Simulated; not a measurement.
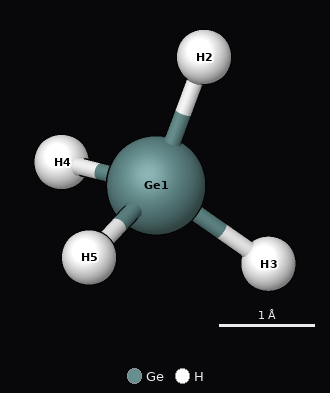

The starting structure (ball-and-stick view, seen at an oblique angle; atoms are numbered from 1 in the order of the input). Sticks mark near contacts. Bond lengths as drawn: Ge–H 1.53 to 1.54 Å.

Geometry relaxation of GeH$_{4}$

The run: geometry relaxation of GeH$_{4}$. Method and program: RKS PBE0-D4/def2-TZVP.

Figures and captions count atoms from 1; the log counts them from 0 in places.

## Input
```yaml
crystal:
  periodic: [false, false, false]
  atoms:
    - {symbol: Ge, position_ang: [-0.159340, 0.013185, -1.460604]}
    - {symbol: H, position_ang: [1.230064, -0.069794, -0.813887]}
    - {symbol: H, position_ang: [-0.997402, -1.201137, -1.043849]}
    - {symbol: H, position_ang: [0.002289, 0.016937, -2.989843]}
    - {symbol: H, position_ang: [-0.856942, 1.306549, -1.023247]}
basis:
  gaussian: {orbitals: def2-TZVP}
hamiltonian: {xc: pbe0, dispersion: d4}
relax: {f_tol: 0.005, max_steps: 200}
```

Machine: 4 threads of Intel Xeon @ 2.50GHz, 84 GiB of memory available, shared host.

Launch command:
```bash
dft run in.yaml --threads 4 --pin off --events-out ev --progress --plain --max-ram 9574MiB
```

## Output
```
Functional definition: PBE0
  name "PBE0"
  cite "Adamo & Barone, J. Chem. Phys. 110, 6158 (1999) doi:10.1063/1.478522"
  cite "Perdew, Burke & Ernzerhof, Phys. Rev. Lett. 77, 3865 (1996) doi:10.1103/PhysRevLett.77.3865"
  parent pbe
  parameter a = 0.25
  parameter kappa = 0.804
  parameter beta = 0.06672455060314922
  exchange = (1 - a)*pbe_x(kappa = kappa, mu = beta*pi^2/3) + a*exact_x
  correlation = pbe_c(beta = beta)
577 factors; their error is unknown
mean field evaluation 1: about -56575.1723 eV, gradient 1.6e1 eV
mean field evaluation 2: about -56575.3070 eV, gradient 1.4e1 eV
mean field evaluation 4: about -56575.4194 eV, gradient 3.0e-1 eV
mean field evaluation 8: about -56575.6931 eV, gradient 2.1e-4 eV
mean field -56575.69309968 eV, -2079.1183730312 hartree, gradient 8.1e-5 eV, S^2 0.000000; 0 other end points of the search recorded, 0 dependent functions left out
the calculation of the forces begins
reference -56575.69312333 eV, -2079.1183739001 hartree; 18, 18 occupied and 54, 54 virtual orbitals, 577 factors
relax step   1: F+E_penalty+E_count = -56575.72835502 eV  Δ(F+E_penalty+E_count) = +0.000e0 eV  max|allowed force component| = 1.092e-1 eV/Å  Δτ_max = 0.0000 Å  (19 SCF iters, accepted)
these checks for a lower state are left out or cut short: starts, cluster_reference, orbital_swaps, neighbouring_geometries, increment
577 factors; their error is unknown
mean field evaluation 16: about -56575.6935 eV, gradient 4.6e-5 eV
mean field -56575.69350099 eV, -2079.1183877791 hartree, gradient 4.6e-5 eV, S^2 0.000000; 0 other end points of the search recorded, 0 dependent functions left out
the calculation of the forces begins
reference -56575.69352464 eV, -2079.1183886480 hartree; 18, 18 occupied and 54, 54 virtual orbitals, 577 factors
relax step   2: F+E_penalty+E_count = -56575.72875633 eV  Δ(F+E_penalty+E_count) = -4.013e-4 eV  max|allowed force component| = 1.844e-2 eV/Å  Δτ_max = 0.0076 Å  (21 SCF iters, accepted)
these checks for a lower state are left out or cut short: starts, cluster_reference, orbital_swaps, neighbouring_geometries, increment
577 factors; their error is unknown
mean field -56575.69353489 eV, -2079.1183890247 hartree, gradient 2.3e-5 eV, S^2 0.000000; 0 other end points of the search recorded, 0 dependent functions left out
the calculation of the forces begins
reference -56575.69355853 eV, -2079.1183898935 hartree; 18, 18 occupied and 54, 54 virtual orbitals, 577 factors
relax step   3: F+E_penalty+E_count = -56575.72879031 eV  Δ(F+E_penalty+E_count) = -3.398e-5 eV  max|allowed force component| = 2.834e-3 eV/Å  Δτ_max = 0.0022 Å  (16 SCF iters, accepted)
577 factors; their error is unknown
mean field evaluation 32: about -56575.6935 eV, gradient 1.6e-5 eV
```

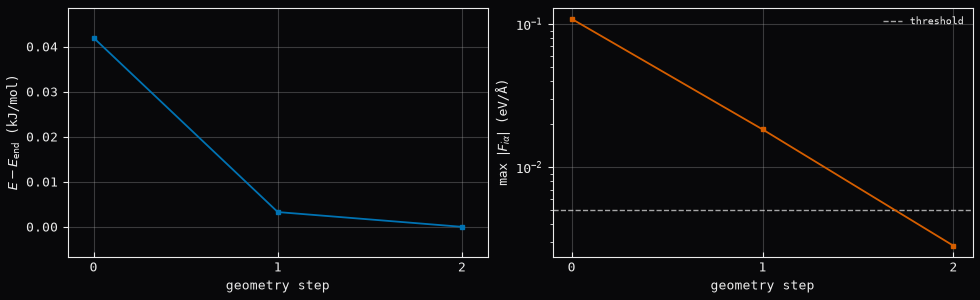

Progress of the relaxation, step by step (the first geometry is step 0 here and step 1 in the log). After 2 geometry steps the energy has fallen by 0.04 kJ/mol. Largest force component: 0.11 eV/Å at the start, 0.0028 eV/Å at the end. Ge1 moves most after the best rigid fit: 0.006 Å. By element the largest moves are Ge 0.006 Å, H 0.004 Å. (Atoms are counted from 1 in the order of the input.)

```
mean field -56575.69353489 eV, -2079.1183890247 hartree, gradient 2.3e-5 eV, S^2 0.000000; 1 other end points of the search recorded, 0 dependent functions left out
the calculation of the forces begins
reference -56575.69355853 eV, -2079.1183898935 hartree; 18, 18 occupied and 54, 54 virtual orbitals, 577 factors
Total energy: -56575.72881395 eV, -2079.1196855065 hartree
Atom 0 at    -0.156251     0.013148    -1.466314 Å, force    -0.000062    -0.000000     0.000125 eV/Å
Atom 1 at     1.227984    -0.069754    -0.810025 Å, force     0.002834    -0.000170     0.001059 eV/Å
Atom 2 at    -0.996839    -1.197945    -1.041644 Å, force    -0.001753    -0.002491     0.000793 eV/Å
Atom 3 at     0.000601     0.016963    -2.992453 Å, force     0.000446     0.000005    -0.002801 eV/Å
Atom 4 at    -0.856826     1.303327    -1.020993 Å, force    -0.001465     0.002655     0.000824 eV/Å
Dipole moment:     0.000013    -0.000000    -0.000025 e Å
```

## Trajectory as extended XYZ (Å, eV, eV/Å), 3 frames, from step=1 to step=3
```
5
Properties=species:S:1:pos:R:3:forces:R:3 step=1 energy=-56575.72835
Ge   -0.1593    0.0132   -1.4606    0.0570  -0.0010  -0.1092
H     1.2301   -0.0698   -0.8139   -0.0168   0.0005   0.0195
H    -0.9974   -1.2011   -1.0438   -0.0126  -0.0028   0.0212
H     0.0023    0.0169   -2.9898   -0.0154   0.0000   0.0471
H    -0.8569    1.3065   -1.0232   -0.0123   0.0033   0.0214
5
Properties=species:S:1:pos:R:3:forces:R:3 step=2 energy=-56575.72876
Ge   -0.1557    0.0131   -1.4673    0.0031  -0.0001  -0.0055
H     1.2277   -0.0698   -0.8084    0.0007   0.0001  -0.0078
H    -0.9966   -1.1969   -1.0409   -0.0032  -0.0086  -0.0025
H     0.0001    0.0170   -2.9946    0.0014  -0.0001   0.0184
H    -0.8568    1.3022   -1.0202   -0.0020   0.0087  -0.0026
5
Properties=species:S:1:pos:R:3:forces:R:3 step=3 energy=-56575.72879
Ge   -0.1563    0.0131   -1.4663   -0.0001   0.0000   0.0001
H     1.2280   -0.0698   -0.8100    0.0028  -0.0002   0.0011
H    -0.9968   -1.1979   -1.0416   -0.0018  -0.0025   0.0008
H     0.0006    0.0170   -2.9925    0.0004   0.0000  -0.0028
H    -0.8568    1.3033   -1.0210   -0.0015   0.0027   0.0008
```

## Key numbers

- outcome: converged
- total energy: −56575.7288 eV
- mean-field energy: −56575.6936 eV
- dispersion energy: −0.0353 eV
- SCF solution under orbital rotations: stable
- largest force (length of the vector) at the end: 0.003 eV/Å
- dipole moment: 0.00 D
- wall time: 1.5 s (CPU time 4.6 s)
- peak memory: 0.48 GiB
